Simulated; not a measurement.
# Geometry relaxation, with input and output: Cu$_{20}$S (part 1 of 3)

System: Cu$_{20}$S (slab, 21 atoms in the cell).
Method: DFT PBE, scalar-relativistic, plane waves, PAW, no spin polarisation.

The structure derives from an entry of the Crystallography Open Database. The input holds or restrains some coordinates. Forces given for the steps count only the free coordinates. Figures and captions count atoms from 1; the log counts them from 0 in places.

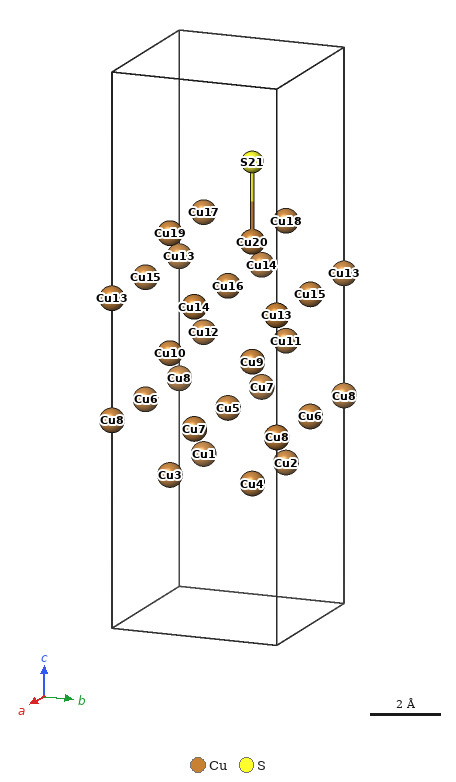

Figure 1. The starting structure (ball-and-stick view of the cell of the calculation, with the vacuum cut short, seen slightly off an axis; atoms are numbered from 1 in the order of the input). An atom can appear more than once, as a periodic image.

**The input**
```yaml
crystal:
  lattice:
    - [5.1332392119, 0.0, 0.0]
    - [0.0, 5.1332392119, 0.0]
    - [0.0, 0.0, 26.2594965123]
  atoms:
    - { symbol: Cu, position: [0.25, 0.25, 0.323692421] }
    - { symbol: Cu, position: [0.25, 0.75, 0.323692421] }
    - { symbol: Cu, position: [0.75, 0.25, 0.323692421] }
    - { symbol: Cu, position: [0.75, 0.75, 0.323692421] }
    - { symbol: Cu, position: [0.5, 0.5, 0.3928054799] }
    - { symbol: Cu, position: [0.5, 0.0, 0.3928054799] }
    - { symbol: Cu, position: [0.0, 0.5, 0.3928054799] }
    - { symbol: Cu, position: [0.0, 0.0, 0.3928054799] }
    - { symbol: Cu, position: [0.75, 0.75, 0.4620742785] }
    - { symbol: Cu, position: [0.75, 0.25, 0.4620742785] }
    - { symbol: Cu, position: [0.25, 0.75, 0.4620742785] }
    - { symbol: Cu, position: [0.25, 0.25, 0.4620742785] }
    - { symbol: Cu, position: [0.0, 0.0, 0.5315054628] }
    - { symbol: Cu, position: [0.0, 0.5, 0.5315054628] }
    - { symbol: Cu, position: [0.5, 0.0, 0.5315054628] }
    - { symbol: Cu, position: [0.5, 0.5, 0.5315054628] }
    - { symbol: Cu, position: [0.25, 0.25, 0.5983278225] }
    - { symbol: Cu, position: [0.25, 0.75, 0.5983278225] }
    - { symbol: Cu, position: [0.75, 0.25, 0.5983278225] }
    - { symbol: Cu, position: [0.75, 0.75, 0.5983278225] }
    - { symbol: S, position: [0.75, 0.75, 0.6889617004] }
basis:
  ecutwfc: 420
kpoints:
  mp_grid: { grid: [6, 6, 1] }
hamiltonian:
  xc: pbe
scf:
  occupations: { method: gaussian, width: 0.1 }
output:
  forces: true
  eigenvalues: true
  write_density: true
  write_potential: true
  elf: true
  volumetric_format: npy
relax:
  adjacent_minimum: "off"
  f_tol: 0.03
  max_steps: 70
  constraints: [{ sites: [0, 1, 2, 3, 4, 5, 6, 7] }]
efield:
  axis: 3
  dipole_correction: true
```

Run on 4 threads of Arm Neoverse V1, 24 GiB of memory available, shared host.

Run as:
```bash
dft run input.yaml --threads 4 --pin off --max-ram 10240MiB --backend cpu --events-out ev --progress --plain --runs-dir out
```

**What the program printed**
```
Engine: dft, aarch64-unknown-linux-gnu
Pseudopotentials: kind: paw
Pseudopotential: Cu, paw, valence charge 19, recommended cutoff 420 eV (normal), Cu.paw
Pseudopotential: S, paw, valence charge 6, recommended cutoff 420 eV (normal), S.paw
Functional definition: PBE
  parameter kappa = 0.804
  parameter beta = 0.06672455060314922
  exchange = pbe_x(kappa = kappa, mu = beta*pi^2/3)
  correlation = pbe_c(beta = beta)
Crystal: 21 atoms, lattice volume = 691.942 Å³
Basis set: ecut = 420 eV, 13519 PW (Γ), exchange–correlation on 72×72×360 points (8 copies of the dense FFT grid, shifted against one another)
Bands: 232, of which v1, the nominal top of the filled ones, is band 193 counted from 1 (192 counted from 0)
Symmetry: 8 space group operations
Space group: P4mm (ITA 99), of the structure as read, at distance tolerance 8.8e-5 Å
k-points: 10 of 36
Non-local potential: Cu, projectors of the file, l = 0: 3, l = 1: 2, l = 2: 3, l = 3: 1
Non-local potential: S, projectors of the file, l = 0: 2, l = 1: 2, l = 2: 2
PAW form: soft (Blöchl's): semilocal exchange-correlation on the pseudo side does not see the compensation charge
PAW one-centre angular grid: Cu, 590 points (default); XC on 64 Gauss nodes
PAW one-centre angular grid: S, 110 points (default); XC on 64 Gauss nodes
Initial density: superposition of atomic densities (neutral atoms: chi_scale 0, normalization atom), corrected by the library's trained network
Initial wavefunctions: pseudopotential atomic-orbital guess
Functional: x = pbe(κ = 0.804, μ = 0.2195149727645171), c = pbe(β = 0.06672455060314922)
SCF iter   1: F=—  HF=-133400.064169 eV  |F-HF|=—  |Δ(HF+E_count)|=         —  Δρ=6.36e-3  dr2=3.18e0  ethr=1.77e-3  p=-0.281 e·Å  D=-7.34e-2 V/Å  ΔV_dip=1.93 eV  dr2_dipole=1.70e0  V_vac-E_F(+/−)=6.27/4.34 eV  ⟨swp⟩=7.2  Hψ=9617  notcnv=0  defer=193
efield: sawtooth ramp at fractional position 0.9563 (placed from the atoms, in the widest stretch of the axis that holds none; the zero of the levels goes with the place), width 0.1000; the density the first Hamiltonian is built on has a dipole p = -0.281 e·Å; the dipole correction subtracts the counter field D = -7.34e-2 V/Å, which shifts the + side's vacuum level by +1.93 eV against the − side's; the planar-averaged density in the ramp window peaks in size at 4.8e-5 e/Å³
preconditioner: auto → LDOS  [metal: Δε(μ)=0.021 eV  Ē_g=8.281 eV  σ=0.100 eV  W_gap=0.12  n_scr=160 (ndim 8)  ℏωp=21.2 eV  f_vac=0.581  D(μ)=11.27/eV (n_scr^D=58)  β→1.0]
SCF iter   2: F=—  HF=-133400.029971 eV  |F-HF|=—  |Δ(HF+E_count)|=   3.42e-2  Δρ=2.59e-3  dr2=2.52e-1  ethr=8.23e-4  p=-0.277 e·Å  D=-7.24e-2 V/Å  ΔV_dip=1.90 eV  dr2_dipole=1.16e-1  V_vac-E_F(+/−)=6.40/4.50 eV  ⟨swp⟩=1.3  Hψ=2673  notcnv=0  defer=250
SCF iter   3: F=—  HF=-133400.046166 eV  |F-HF|=—  |Δ(HF+E_count)|=   1.62e-2  Δρ=4.64e-3  dr2=1.34e-1  ethr=6.52e-5  p=-0.275 e·Å  D=-7.19e-2 V/Å  ΔV_dip=1.89 eV  dr2_dipole=2.18e-2  V_vac-E_F(+/−)=6.43/4.55 eV  ⟨swp⟩=2.0  Hψ=3127  notcnv=0  defer=250
SCF iter   4: F=—  HF=-133400.029164 eV  |F-HF|=—  |Δ(HF+E_count)|=   1.70e-2  Δρ=5.76e-4  dr2=3.66e-3  ethr=3.47e-5  p=-0.276 e·Å  D=-7.22e-2 V/Å  ΔV_dip=1.90 eV  dr2_dipole=8.89e-5  V_vac-E_F(+/−)=6.44/4.55 eV  ⟨swp⟩=2.0  Hψ=3038  notcnv=0  defer=250
SCF iter   5: F=—  HF=-133400.029487 eV  |F-HF|=—  |Δ(HF+E_count)|=   3.23e-4  Δρ=4.78e-4  dr2=1.67e-3  ethr=9.49e-7  p=-0.276 e·Å  D=-7.21e-2 V/Å  ΔV_dip=1.89 eV  dr2_dipole=1.89e-5  V_vac-E_F(+/−)=6.45/4.56 eV  ⟨swp⟩=3.0  Hψ=3578  notcnv=0  defer=250
SCF iter   6: F=—  HF=-133400.029401 eV  |F-HF|=—  |Δ(HF+E_count)|=   8.64e-5  Δρ=2.18e-4  dr2=4.27e-4  ethr=4.33e-7  p=-0.276 e·Å  D=-7.21e-2 V/Å  ΔV_dip=1.89 eV  dr2_dipole=2.82e-7  V_vac-E_F(+/−)=6.45/4.56 eV  ⟨swp⟩=2.0  Hψ=3111  notcnv=0  defer=248
SCF iter   7: F=—  HF=-133400.029397 eV  |F-HF|=—  |Δ(HF+E_count)|=   3.41e-6  Δρ=9.10e-5  dr2=8.04e-5  ethr=1.10e-7  p=-0.276 e·Å  D=-7.21e-2 V/Å  ΔV_dip=1.89 eV  dr2_dipole=1.03e-6  V_vac-E_F(+/−)=6.46/4.57 eV  ⟨swp⟩=2.0  Hψ=3070  notcnv=0  defer=248
SCF iter   8: F=—  HF=-133400.029407 eV  |F-HF|=—  |Δ(HF+E_count)|=   9.61e-6  Δρ=6.16e-5  dr2=2.83e-5  ethr=5.83e-9  p=-0.276 e·Å  D=-7.21e-2 V/Å  ΔV_dip=1.89 eV  dr2_dipole=9.81e-7  V_vac-E_F(+/−)=6.46/4.57 eV  ⟨swp⟩=27.3  Hψ=30248  notcnv=0
SCF iter   9: F=-133400.029421 eV  HF=-133400.029415 eV  |F-HF|=6.67e-6  |Δ(HF+E_count)|=   7.82e-6  Δρ=2.80e-5  dr2=5.84e-6  ethr=5.83e-9  p=-0.276 e·Å  D=-7.22e-2 V/Å  ΔV_dip=1.89 eV  dr2_dipole=1.71e-7  V_vac-E_F(+/−)=6.46/4.57 eV  ⟨swp⟩=15.8  Hψ=23818  notcnv=0
SCF 1 converged in 9 iterations: F = -133400.029421 eV  dr2 = 5.84e-6
  greatest PAW one-centre occupation: 1.000 electrons in one spin orbital (limit 2), on the Cu atom at site 18 (counted from 0), in its partial waves of l = 0
relax step   1: F+E_penalty+E_count = -133400.02942122 eV  Δ(F+E_penalty+E_count) = +0.000e0 eV  max|allowed force component| = 2.664e0 eV/Å  Δτ_max = 0.0000 Å  (9 SCF iters, dr2 threshold 2.25e-5 eV, accepted)
Initial density: handed on by an earlier stage of this run
Initial wavefunctions: those handed on with the density
iter 1 solved again at ethr=1.19e-4 eV; its pass at ethr=3.10e-3 eV (dr2=4.59e-1 eV) is discarded
SCF iter   1: F=—  HF=-133400.540748 eV  |F-HF|=—  |Δ(HF+E_count)|=         —  Δρ=4.39e-3  dr2=4.50e-1  ethr=1.19e-4  p=-0.276 e·Å  D=-7.22e-2 V/Å  ΔV_dip=1.89 eV  dr2_dipole=1.98e-1  V_vac-E_F(+/−)=6.43/4.53 eV  ⟨swp⟩=1.7  Hψ=7482  notcnv=0  defer=309
efield: sawtooth ramp at fractional position 0.9563 (handed on by an earlier solve), width 0.1000; the density the first Hamiltonian is built on has a dipole p = -0.276 e·Å; the dipole correction subtracts the counter field D = -7.22e-2 V/Å, which shifts the + side's vacuum level by +1.89 eV against the − side's; the planar-averaged density in the ramp window peaks in size at 3.2e-5 e/Å³
preconditioner: auto → LDOS  [metal: Δε(μ)=0.044 eV  Ē_g=8.347 eV  σ=0.100 eV  W_gap=0.24  n_scr=160 (ndim 8)  ℏωp=21.2 eV  f_vac=0.582  D(μ)=10.48/eV (n_scr^D=48)  β→1.0]
SCF iter   2: F=—  HF=-133400.520283 eV  |F-HF|=—  |Δ(HF+E_count)|=   2.05e-2  Δρ=1.76e-3  dr2=8.10e-2  ethr=1.17e-4  p=-0.251 e·Å  D=-6.56e-2 V/Å  ΔV_dip=1.72 eV  dr2_dipole=2.93e-2  V_vac-E_F(+/−)=6.27/4.54 eV  ⟨swp⟩=2.1  Hψ=3813  notcnv=0  defer=309
SCF iter   3: F=—  HF=-133400.528885 eV  |F-HF|=—  |Δ(HF+E_count)|=   8.60e-3  Δρ=4.22e-3  dr2=1.03e-1  ethr=2.10e-5  p=-0.248 e·Å  D=-6.50e-2 V/Å  ΔV_dip=1.71 eV  dr2_dipole=1.40e-2  V_vac-E_F(+/−)=6.26/4.56 eV  ⟨swp⟩=3.0  Hψ=5017  notcnv=0  defer=309
SCF iter   4: F=—  HF=-133400.515972 eV  |F-HF|=—  |Δ(HF+E_count)|=   1.29e-2  Δρ=1.80e-3  dr2=1.40e-2  ethr=2.10e-5  p=-0.242 e·Å  D=-6.34e-2 V/Å  ΔV_dip=1.66 eV  dr2_dipole=4.17e-5  V_vac-E_F(+/−)=6.22/4.56 eV  ⟨swp⟩=2.0  Hψ=4080  notcnv=0  defer=309
SCF iter   5: F=—  HF=-133400.513767 eV  |F-HF|=—  |Δ(HF+E_count)|=   2.20e-3  Δρ=7.98e-4  dr2=2.54e-3  ethr=3.63e-6  p=-0.241 e·Å  D=-6.29e-2 V/Å  ΔV_dip=1.65 eV  dr2_dipole=6.92e-5  V_vac-E_F(+/−)=6.22/4.57 eV  ⟨swp⟩=2.0  Hψ=3987  notcnv=0  defer=309
SCF iter   6: F=—  HF=-133400.513359 eV  |F-HF|=—  |Δ(HF+E_count)|=   4.08e-4  Δρ=1.77e-4  dr2=1.54e-4  ethr=6.58e-7  p=-0.241 e·Å  D=-6.30e-2 V/Å  ΔV_dip=1.65 eV  dr2_dipole=4.23e-8  V_vac-E_F(+/−)=6.22/4.56 eV  ⟨swp⟩=2.7  Hψ=4012  notcnv=0  defer=309
SCF iter   7: F=-133400.513412 eV  HF=-133400.513393 eV  |F-HF|=1.84e-5  |Δ(HF+E_count)|=   3.39e-5  Δρ=7.49e-5  dr2=3.36e-5  ethr=2.59e-8  p=-0.241 e·Å  D=-6.30e-2 V/Å  ΔV_dip=1.65 eV  dr2_dipole=3.08e-7  V_vac-E_F(+/−)=6.22/4.57 eV  ⟨swp⟩=20.0  Hψ=26687  notcnv=0
SCF 2 converged in 7 iterations: F = -133400.513412 eV  dr2 = 3.36e-5
[... from here on the iterations of each SCF are left out, up to the last one ...]
relax step   2: F+E_penalty+E_count = -133400.51341165 eV  Δ(F+E_penalty+E_count) = -4.840e-1 eV  max|allowed force component| = 1.638e0 eV/Å  Δτ_max = 0.1948 Å  (7 SCF iters, dr2 threshold 1.00e-4 eV, accepted)
efield: sawtooth ramp at fractional position 0.9563 (handed on by an earlier solve), width 0.1000; the density the first Hamiltonian is built on has a dipole p = -0.241 e·Å; the dipole correction subtracts the counter field D = -6.30e-2 V/Å, which shifts the + side's vacuum level by +1.65 eV against the − side's; the planar-averaged density in the ramp window peaks in size at 2.7e-5 e/Å³
preconditioner: auto → LDOS  [metal: Δε(μ)=0.042 eV  Ē_g=8.350 eV  σ=0.100 eV  W_gap=0.23  n_scr=160 (ndim 8)  ℏωp=21.2 eV  f_vac=0.584  D(μ)=9.79/eV (n_scr^D=48)  β→1.0]
SCF 3 converged in 7 iterations: F = -133400.630766 eV  dr2 = 3.77e-5
relax step   3: F+E_penalty+E_count = -133400.63076603 eV  Δ(F+E_penalty+E_count) = -1.174e-1 eV  max|allowed force component| = 1.457e0 eV/Å  Δτ_max = 0.1949 Å  (7 SCF iters, dr2 threshold 1.00e-4 eV, accepted)
efield: sawtooth ramp at fractional position 0.9563 (handed on by an earlier solve), width 0.1000; the density the first Hamiltonian is built on has a dipole p = -0.196 e·Å; the dipole correction subtracts the counter field D = -5.12e-2 V/Å, which shifts the + side's vacuum level by +1.35 eV against the − side's; the planar-averaged density in the ramp window peaks in size at 2.7e-5 e/Å³
preconditioner: auto → LDOS  [metal: Δε(μ)=0.047 eV  Ē_g=8.277 eV  σ=0.100 eV  W_gap=0.25  n_scr=160 (ndim 8)  ℏωp=21.2 eV  f_vac=0.585  D(μ)=10.46/eV (n_scr^D=48)  β→1.0]
SCF 4 converged in 7 iterations: F = -133400.688415 eV  dr2 = 2.95e-5
relax step   4: F+E_penalty+E_count = -133400.68841540 eV  Δ(F+E_penalty+E_count) = -5.765e-2 eV  max|allowed force component| = 1.642e-1 eV/Å  Δτ_max = 0.0608 Å  (7 SCF iters, dr2 threshold 1.00e-4 eV, accepted)
efield: sawtooth ramp at fractional position 0.9563 (handed on by an earlier solve), width 0.1000; the density the first Hamiltonian is built on has a dipole p = -0.205 e·Å; the dipole correction subtracts the counter field D = -5.35e-2 V/Å, which shifts the + side's vacuum level by +1.41 eV against the − side's; the planar-averaged density in the ramp window peaks in size at 2.2e-5 e/Å³
preconditioner: auto → LDOS  [metal: Δε(μ)=0.026 eV  Ē_g=8.303 eV  σ=0.100 eV  W_gap=0.14  n_scr=160 (ndim 8)  ℏωp=21.2 eV  f_vac=0.585  D(μ)=10.17/eV (n_scr^D=48)  β→1.0]
SCF 5 converged in 10 iterations: F = -133400.706423 eV  dr2 = 1.48e-6
relax step   5: F+E_penalty+E_count = -133400.70642321 eV  Δ(F+E_penalty+E_count) = -1.801e-2 eV  max|allowed force component| = 1.473e-2 eV/Å  Δτ_max = 0.0588 Å  (10 SCF iters, dr2 threshold 1.68e-6 eV, accepted)
iter 1 solved again at ethr=3.96e-10 eV; its pass at ethr=3.10e-3 eV (dr2=1.53e-6 eV) is discarded
SCF iter   1: F=—  HF=-133400.706313 eV  |F-HF|=—  |Δ(HF+E_count)|=         —  Δρ=1.62e-5  dr2=1.53e-6  ethr=3.96e-10  p=-0.192 e·Å  D=-5.03e-2 V/Å  ΔV_dip=1.32 eV  dr2_dipole=1.08e-7  V_vac-E_F(+/−)=5.88/4.56 eV  ⟨swp⟩=1.0  Hψ=5420  notcnv=0
efield: sawtooth ramp at fractional position 0.9563 (handed on by an earlier solve), width 0.1000; the density the first Hamiltonian is built on has a dipole p = -0.192 e·Å; the dipole correction subtracts the counter field D = -5.03e-2 V/Å, which shifts the + side's vacuum level by +1.32 eV against the − side's; the planar-averaged density in the ramp window peaks in size at 2.2e-5 e/Å³
preconditioner: auto → LDOS  [metal: Δε(μ)=0.019 eV  Ē_g=8.289 eV  σ=0.100 eV  W_gap=0.11  n_scr=160 (ndim 8)  ℏωp=21.2 eV  f_vac=0.585  D(μ)=10.29/eV (n_scr^D=48)  β→1.0]
SCF iter   2: F=—  HF=-133400.706425 eV  |F-HF|=—  |Δ(HF+E_count)|=   1.12e-4  Δρ=3.27e-5  dr2=4.55e-6  ethr=3.96e-10  p=-0.192 e·Å  D=-5.03e-2 V/Å  ΔV_dip=1.32 eV  dr2_dipole=1.77e-7  V_vac-E_F(+/−)=5.88/4.56 eV  ⟨swp⟩=2.0  Hψ=3934  notcnv=0
SCF iter   3: F=—  HF=-133400.706424 eV  |F-HF|=—  |Δ(HF+E_count)|=   5.66e-7  Δρ=1.28e-5  dr2=7.55e-7  ethr=3.96e-10  p=-0.192 e·Å  D=-5.03e-2 V/Å  ΔV_dip=1.32 eV  dr2_dipole=1.97e-8  V_vac-E_F(+/−)=5.88/4.56 eV  ⟨swp⟩=2.0  Hψ=3934  notcnv=0
SCF iter   4: F=—  HF=-133400.706424 eV  |F-HF|=—  |Δ(HF+E_count)|=   2.04e-9  Δρ=5.19e-6  dr2=1.33e-7  ethr=1.96e-10  p=-0.192 e·Å  D=-5.03e-2 V/Å  ΔV_dip=1.32 eV  dr2_dipole=2.21e-11  V_vac-E_F(+/−)=5.88/4.56 eV  ⟨swp⟩=2.0  Hψ=3072  notcnv=0
iter 5 did not close the SCF: its close was put off until two iterations running show no level that it waits for move by more than its bar (scf_convergence_deferred on its scf_iter line)
SCF iter   5: F=-133400.706425 eV  HF=-133400.706424 eV  |F-HF|=5.06e-8  |Δ(HF+E_count)|=   9.37e-9  Δρ=1.63e-6  dr2=2.41e-8  ethr=2.59e-11  p=-0.192 e·Å  D=-5.03e-2 V/Å  ΔV_dip=1.32 eV  dr2_dipole=4.71e-11  V_vac-E_F(+/−)=5.88/4.56 eV  ⟨swp⟩=15.0  Hψ=17647  notcnv=0
iter 6 did not close the SCF: its close was put off until two iterations running show no level that it waits for move by more than its bar (scf_convergence_deferred on its scf_iter line)
SCF iter   6: F=-133400.706425 eV  HF=-133400.706425 eV  |F-HF|=4.71e-9  |Δ(HF+E_count)|=   5.68e-8  Δρ=1.44e-6  dr2=1.10e-8  ethr=6.23e-12  p=-0.192 e·Å  D=-5.03e-2 V/Å  ΔV_dip=1.32 eV  dr2_dipole=5.69e-11  V_vac-E_F(+/−)=5.88/4.56 eV  ⟨swp⟩=10.6  Hψ=16288  notcnv=0
SCF iter   7: F=-133400.706425 eV  HF=-133400.706425 eV  |F-HF|=8.79e-9  |Δ(HF+E_count)|=   4.02e-9  Δρ=3.88e-7  dr2=1.34e-9  ethr=2.86e-12  p=-0.192 e·Å  D=-5.03e-2 V/Å  ΔV_dip=1.32 eV  dr2_dipole=1.98e-11  V_vac-E_F(+/−)=5.88/4.56 eV  ⟨swp⟩=8.6  Hψ=15469  notcnv=0
SCF 6 converged in 7 iterations: F = -133400.706425 eV  dr2 = 1.34e-9
relax step   6: F+E_penalty+E_count = -133400.70642454 eV  Δ(F+E_penalty+E_count) = -1.325e-6 eV  max|allowed force component| = 1.472e-2 eV/Å  Δτ_max = 0.0000 Å  (7 SCF iters, accepted)
```

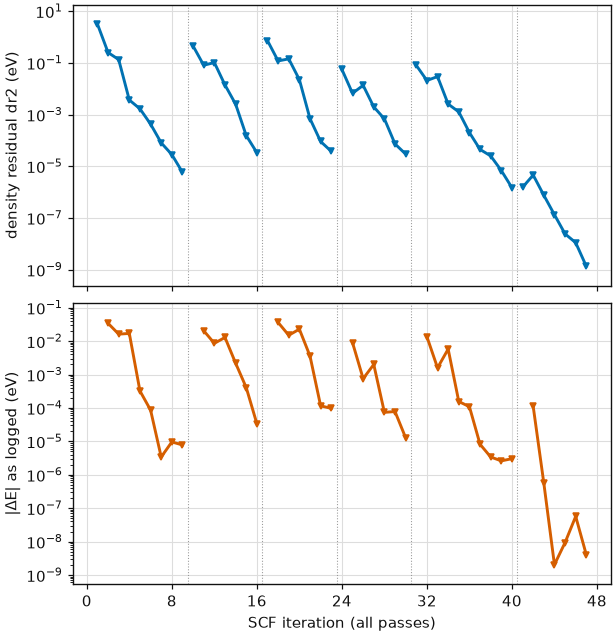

Figure 2. Convergence of the self-consistent field: density residual dr2 and size of the energy change against the SCF iteration. The dotted lines part the SCF passes of the relaxation: geometry steps, rejected trials and re-solves on a re-selected basis. The 6 passes take 7 to 10 iterations each, 47 in all.

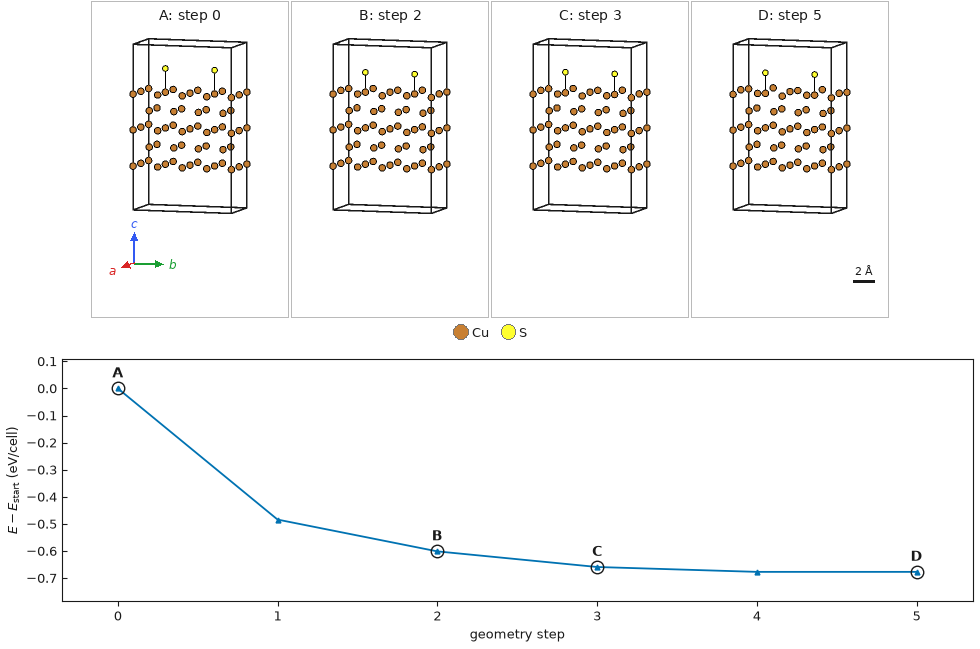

Figure 3. Frames of the restrained relaxation (ball-and-stick view of the 1 × 2 repeat of the cell, with the vacuum cut short (origin shifted), seen slightly off an axis) above the curves, on which the letters mark them (the first geometry is step 0 here and step 1 in the log).

Timing: the PBE relaxation behind this (21 atoms in its input) needed 9 min of wall time on 4 threads of Arm Neoverse V1. The machine was shared, so the time is rough. The program was a development build.
